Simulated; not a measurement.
# The crystal structure of TiFe₂

TiFe₂, hexagonal, space group P6₃/mmc (No. 194), a = 4.770 Å and c = 7.761 Å. Cell and atoms were relaxed with PBE.

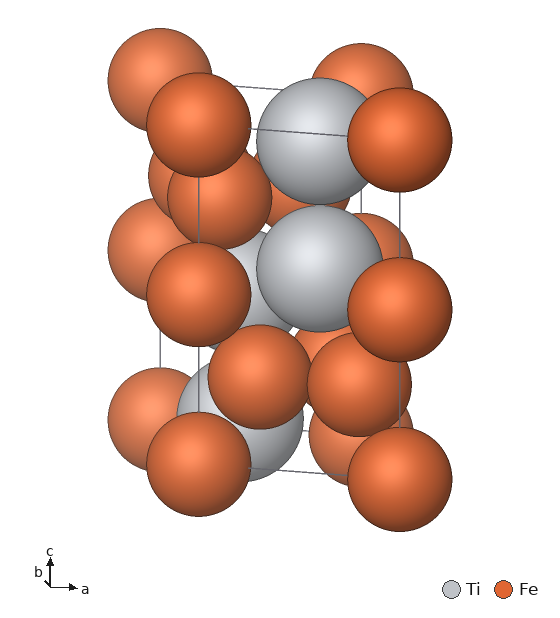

Balls are drawn so that nearest neighbours touch.

Around each Ti lie twelve Fe and four Ti, twelve at 2.78–2.80 Å and four at 2.91–2.92 Å. Each Fe has six Fe and six Ti neighbours, 2.35–2.80 Å away, at the corners of a distorted icosahedron.

With 4 formula units in a cell of 152.9 Å³ the density is 6.93 g/cm³.

Cost of the run (cell relaxation, PBE, spin-polarised, TiFe2, 12 atoms, k-mesh 9×9×4, cutoff 420 eV): 2.9 min of wall time on 4 threads of Arm Neoverse V2, shared host.
